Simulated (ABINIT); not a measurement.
# SnS (Aem2): G0W0 with ABINIT, start to end, part 3 of 3

Aim: the G0W0 gap of SnS (Aem2) on LDA, step by step.

ABINIT 10.8.3; LDA and many-body steps on it, plane waves. Known limits of the many-body steps: not at the basis limit; exchange with frozen shells missing; no spin-orbit coupling; coarse k mesh.

So far. Step 3 (Bands along the symmetry lines): The gap is 1.476 eV, as in the run before at this level. Step 4 (Empty states on the mesh, 1×2×2 mesh, 121 bands): On this mesh the gap is 1.600 eV. The earlier step found 1.476 eV, so this mesh misses an edge.

## Step 5: Screening, 1×2×2 mesh, 111 bands, screening to 98 eV

The RPA dielectric matrix is built and inverted for each q.

This step: RPA screening on LDA, plane waves, norm-conserving pseudopotentials.

File run.abi:

```
acell 3*1.0 Angstrom
rprim 
  11.015137520000 0.000000000000 0.000000000000
  0.000000000000 2.891298841000 2.939976987200
  0.000000000000 -2.891298841000 2.939976987200
ntypat 2
znucl 50 16
natom 4
typat 1 1 2 2
xred 
  0.133134640000 0.237316220000 0.737316220000
  0.866865360000 0.737316220000 0.237316220000
  0.097744020000 0.786683780000 0.286683780000
  0.902255980000 0.286683780000 0.786683780000
pp_dirpath "pseudos"
pseudos "Sn.upf, S.upf"
ecut 32
ngkpt 1 2 2
nshiftk 1
shiftk 0 0 0
kptopt 1
chksymbreak 0
istwfk *1
occopt 1
irdwfk 1
optdriver 3
nband 111
ecuteps 3.6
inclvkb 2
awtr 1
symchi 1
indata_prefix "in"
outdata_prefix "out"
tmpdata_prefix "tmp"
```

On the command line:

```
$ OMP_NUM_THREADS=1 mpirun -n 4 abinit run.abi > log
```

Numbers of over 12 decimals in the logs are rounded to 6 here.

Output:

```text
.Version 10.8.3 of ABINIT. v10.8.2 released Aug 2026.

 Symmetries : space group Ab m 2 (# 39); Bravais oC (1-face-center ortho.)
[... echo of the input left out ...]
== DATASET  1 ==================================================================
-   mpi_nproc: 4, omp_nthreads: 1 (-1 if OMP is not activated)

--- !DatasetInfo
iteration_state: {dtset: 1, }
dimensions: {natom: 4, nkpt: 3, mband: 111, nsppol: 1, nspinor: 1, nspden: 1, mpw: 10944, }
cutoff_energies: {ecut:  32.0, pawecutdg:  -1.0, }
electrons: {nelect:   4.00000000E+01, charge:   0.00000000E+00, occopt:   1.00000000E+00, tsmear:   1.00000000E-02, }

 SCREENING: Calculation of the susceptibility and dielectric matrices

 Based on a program developped by R.W. Godby, V. Olevano, G. Onida, and L. Reining.
 Incorporated in ABINIT by V. Olevano, G.-M. Rignanese, and M. Torrent.
.Using double precision arithmetic ; gwpc =  8

[... cell and pseudopotentials left out ...]
--------------------------------------------------------------------------------

 ==== K-mesh for the wavefunctions ====
 Number of points in the irreducible wedge :     3
[... list of points left out ...]
 Together with  4 symmetry operations and time-reversal symmetry
 yields     4 points in the full Brillouin Zone.

 ==== Q-mesh for the screening function ====
 Number of points in the irreducible wedge :     3
[... list of points left out ...]
 Together with  4 symmetry operations and time-reversal symmetry
 yields     4 points in the full Brillouin Zone.

 setmesh: FFT mesh size selected  =    75x   30x   30
          total number of points  =        67500

 vcoul_init : cutoff-mode = AUXILIARY_FUNCTION
 q-points for optical limit:   1
     1)      0.000010    0.000020    0.000030

- screening: taking advantage of time-reversal symmetry
- Maximum band index for partially occupied states nbvw = 20
- Remaining bands to be divided among processors   nbcw = 91
- Number of bands treated by each node ~22

 Number of electrons calculated from density =   40.0000; Expected =   40.0000
 average of density, n =  0.031652
 r_s =    1.9611
 omega_plasma =   17.1616 [eV]

 calculating chi0 at frequencies [eV] :
  1    0.000000E+00    0.000000E+00
  2    0.000000E+00    1.716164E+01

--------------------------------------------------------------------------------
  q-point number  1        q = ( 0.000000, 0.000000, 0.000000) [r.l.u.]
--------------------------------------------------------------------------------
[... chi0 elements left out ...]
 For q-point:  0.000010 0.000020 0.000030
  dielectric constant =   6.6223
  dielectric constant without local fields =   7.7550

  Average fulfillment of the sum rule on Im[epsilon] for q-point    1 :     58.66  [%]
[... wings left out ...]
  q-point number  2        q = ( 0.000000, 0.500000, 0.000000) [r.l.u.]
--------------------------------------------------------------------------------
[... chi0 elements left out ...]
  Average fulfillment of the sum rule on Im[epsilon] for q-point    2 :     57.28  [%]

 [... 1 further q-points ...]
```

Run time: 20 s. Hardware: 4 MPI ranks of Intel Xeon Platinum 8488C (Sapphire Rapids), shared host; peak memory 1.1 GiB; 80 s of CPU time.

Numbers from this step:

* ε∞ with local fields, on this mesh, along the program's q direction: 6.622
* the same without local fields: 7.755
* plasma frequency: 17.16 eV
* plane waves in the screening matrix: 421

Local fields lower ε∞ by 15 %. On a Γ-centred mesh this coarse the value itself is usually too large, while a short band sum pulls it down.

## Step 6: Self-energy, 1×2×2 mesh, 111 bands, screening to 98 eV

The self-energy is evaluated for the states that the input lists, and the levels follow from it, in one-shot runs by the linearised quasiparticle equation.

This step: G0W0 on LDA, plane waves, norm-conserving pseudopotentials.

run.abi, as its differences from that of step 5:

```diff
@@ -25,8 +25,15 @@
 irdwfk 1
-optdriver 3
+optdriver 4
 nband 111
+gwcalctyp 0
+ecutsigx 32
+symsigma 1
+nkptgw 1
+kptgw 
+  0.0000000000 0.0000000000 0.0000000000
+bdgw 
+  19 22
 ecuteps 3.6
-inclvkb 2
-awtr 1
-symchi 1
+irdscr 1
+ppmodel 1
 indata_prefix "in"
```

Output:

```text
.Version 10.8.3 of ABINIT. v10.8.2 released Aug 2026.

 Symmetries : space group Ab m 2 (# 39); Bravais oC (1-face-center ortho.)
[... echo of the input left out ...]
== DATASET  1 ==================================================================
-   mpi_nproc: 4, omp_nthreads: 1 (-1 if OMP is not activated)

--- !DatasetInfo
iteration_state: {dtset: 1, }
dimensions: {natom: 4, nkpt: 3, mband: 111, nsppol: 1, nspinor: 1, nspden: 1, mpw: 10944, }
cutoff_energies: {ecut:  32.0, pawecutdg:  -1.0, }
electrons: {nelect:   4.00000000E+01, charge:   0.00000000E+00, occopt:   1.00000000E+00, tsmear:   1.00000000E-02, }

 SIGMA: Calculation of the GW corrections

 Based on a program developped by R.W. Godby, V. Olevano, G. Onida, and L. Reining.
 Incorporated in ABINIT by V. Olevano, G.-M. Rignanese, and M. Torrent.
.Using double precision arithmetic ; gwpc =  8

[... cell and pseudopotentials left out ...]
--------------------------------------------------------------------------------

 ==== K-mesh for the wavefunctions ====
 Number of points in the irreducible wedge :     3
[... list of points left out ...]
 Together with  4 symmetry operations and time-reversal symmetry
 yields     4 points in the full Brillouin Zone.

 ==== Q-mesh for screening function ====
 Number of points in the irreducible wedge :     3
[... list of points left out ...]
 Together with  4 symmetry operations and time-reversal symmetry
 yields     4 points in the full Brillouin Zone.

 vcoul_init : cutoff-mode = AUXILIARY_FUNCTION
 q-points for optical limit:   1
     1)      0.000010    0.000020    0.000030
 setmesh: FFT mesh size selected  =   108x   40x   40
          total number of points  =       172800

 Number of electrons calculated from density =   40.0000; Expected =   40.0000
 average of density, n =  0.031652
 r_s =    1.9611
 omega_plasma =   17.1616 [eV]

 === KS Band Gaps ===
  >>>> For spin  1
   Minimum direct gap =   1.6004 [eV], located at k-point      :   0.0000  0.0000  0.0000
   Fundamental gap    =   1.6004 [eV], Top of valence bands at :   0.0000  0.0000  0.0000
                                       Bottom of conduction at :   0.0000  0.0000  0.0000
 SIGMA fundamental parameters:
 PLASMON POLE MODEL  1
 number of plane-waves for SigmaX                10875
 number of plane-waves for SigmaC and W            421
 number of plane-waves for wavefunctions         10875
 number of bands                                   111
 number of independent spin polarizations            1
 number of spinorial components                      1
 number of k-points in IBZ                           3
 number of q-points in IBZ                           3
 number of symmetry operations                       4
 number of k-points in BZ                            4
 number of q-points in BZ                            4
 number of frequencies for dSigma/dE                 9
 frequency step for dSigma/dE [eV]                0.25
 number of omega for Sigma on real axis              0
 max omega for Sigma on real axis  [eV]           0.00
 zcut for avoiding poles [eV]                     0.10

 EPSILON^-1 parameters (SCR file):
 dimension of the eps^-1 matrix on file            421
 dimension of the eps^-1 matrix used               421
 number of plane-waves for wavefunctions         10875
 number of bands                                   111
 number of q-points in IBZ                           3
 number of frequencies                               2
 number of real frequencies                          1
 number of imag frequencies                          1

 matrix elements of self-energy operator (all in [eV])

 Perturbative Calculation

--- !SelfEnergy_ee
iteration_state: {dtset: 1, }
kpoint     : [   0.000,    0.000,    0.000, ]
spin       : 1
KS_gap     :    1.600
QP_gap     :    2.389
Delta_QP_KS:    0.789
data: !SigmaeeData |
     Band     E0 <VxcDFT>   SigX SigC(E0)      Z dSigC/dE  Sig(E)    E-E0       E
       19  -1.663 -12.441 -15.705   2.786   0.729  -0.373 -12.789  -0.348  -2.012
       20  -0.040 -12.735 -15.302   2.020   0.743  -0.346 -13.141  -0.406  -0.446
       21   1.560  -8.651  -5.204  -2.957   0.780  -0.282  -8.268   0.383   1.943
       22   3.375  -9.594  -4.968  -3.636   0.771  -0.298  -8.831   0.763   4.138

== END DATASET(S) ==============================================================
================================================================================

 -outvars: echo values of variables after computation  --------
           etotal      0.0000000000E+00
            nband         111
             nkpt           3
          spgroup          39
 [... the other variables as echoed above ...]

 Calculation completed.
```

The job ended after 6 s (4 MPI ranks; peak memory 0.59 GiB).

Numbers from this step:

- G0W0 gap on the points computed: 2.389 eV
- starting gap on the mesh: 1.600 eV
- k of the valence top: 0, 0, 0
- k of the conduction bottom: 0, 0, 0
- Z at the valence top: 0.743
- Z at the conduction bottom: 0.78
- least direct G0W0 gap on the computed points: 2.389 eV

The gap on the mesh goes from 1.60 eV to 2.39 eV, a correction of +0.79 eV. The start differs from the 1.48 eV found before because the two sample other k points.

Limits: finite bands, cutoff and mesh; exchange with frozen shells missing; no spin-orbit coupling; coarse k mesh. v1 is the top filled band, c1 the lowest empty one. The levels before and after the correction (eV, zero at the valence-band top of each column):

```
           conduction bottom  valence top
Kohn-Sham               1.60         0.00
     G0W0               2.39         0.00
```

```csv
,level,energy (eV)
Kohn-Sham,Γ v2,-1.623
Kohn-Sham,Γ v1,0.000
Kohn-Sham,Γ c1,1.600
Kohn-Sham,Γ c2,3.415
G0W0,Γ v2,-1.566
G0W0,Γ v1,0.000
G0W0,Γ c1,2.389
G0W0,Γ c2,4.584
```

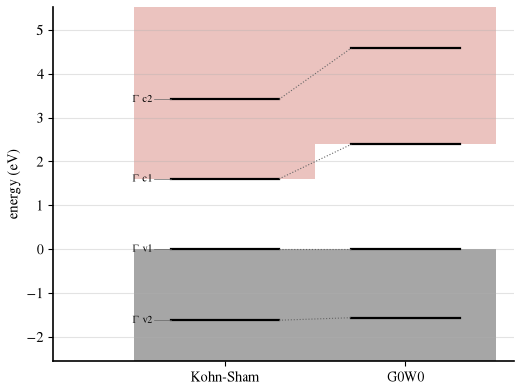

Levels before and after the correction. Shaded: valence and conduction bands.

## Step 7: Where the time went

Times are wall times on 4 MPI ranks of Intel Xeon Platinum 8488C (Sapphire Rapids), shared host, good to a factor of about two.

```csv
step,time,share,memory (GiB)
ground state,1.9 min,37 %,0.54
bands along the symmetry lines,2 min,38 %,0.77
empty states on the mesh,51 s,16 %,0.44
screening,20 s,7 %,1.1
self-energy,6 s,2 %,0.59
```

## Step 8: What came out

| Property | Result |
| --- | --- |
| LDA gap | 1.48 eV, indirect (only 5 meV under the direct gap) |
| G0W0 gap on the mesh | 2.39 eV |
| G0W0 gap over the zone (rigid shift) | 2.26 eV |
| GW settings | 1×2×2 mesh, 111 bands, screening to 98 eV, Godby-Needs plasmon pole |
| known limits | not at the basis limit; exchange with frozen shells missing; no spin-orbit coupling; coarse k mesh |

In words: G0W0 moves the gap on the mesh from 1.60 eV to 2.39 eV (+0.79 eV), with Z of 0.74 and 0.78 at the edges. The mesh misses the band edges by 0.12 eV in all; a rigid shift gives 2.26 eV for the zone. Local fields lower the RPA ε∞ on this mesh from 7.75 to 6.62; a Γ-centred mesh this coarse tends to raise both, most where the direct gap is narrow, while a short band sum lowers them. Only 1 of the mesh's irreducible points was corrected, so a valley elsewhere could overtake. Bands and cutoff are finite, so the gap is not at the basis limit. The miss can reach some tenths of an eV and take either sign; the mesh is an error of its own. In the G0W0 run levels were corrected at 1 k point alone, so a gap called «on the mesh» is the least over those, and an edge elsewhere would be missed. A denser mesh or path gives a starting gap of 1.48 eV: the GW mesh misses a band edge, so its gaps are not the fundamental one. The 1×2×2 mesh is coarse for this cell, which bears on the long-range parts of exchange and screening. The norm-conserving file of at least one element keeps a d shell over frozen s and p shells of the same row. Exchange with those shells is missing from the self-energy, an error of 0.3 to 0.9 eV in cases checked, whose sign depends on which edge lies on those atoms. The many-body steps are scalar-relativistic: spin-orbit coupling is not in them.

[Paths, hosts, dates, memory and timing lines, banners, echoed tables and standing remarks are left out of the program output.]

[Logs are printed without paths, hosts, clocks, repeated set-up lines and the standing remarks that a program may print on its own settings, such as how far it seeks lower states.]

[Runs of the session that timed out or met a known fault of the program may be left out.]

[Hosts, paths, dates, database ids (printed as entryN), source tags and the programs' standing remarks are cut or masked in the printed files.]

[G0W0 gaps are taken among the corrected bands and points alone; a level outside them can change the order at an edge.]

[Where the unnamed code stands beside ABINIT at settings called matched, ABINIT's density can come from a denser mesh and the files from another edition; pairs whose starting gaps differed by over 0.03 eV were left out, so agreement reads better than it is.]
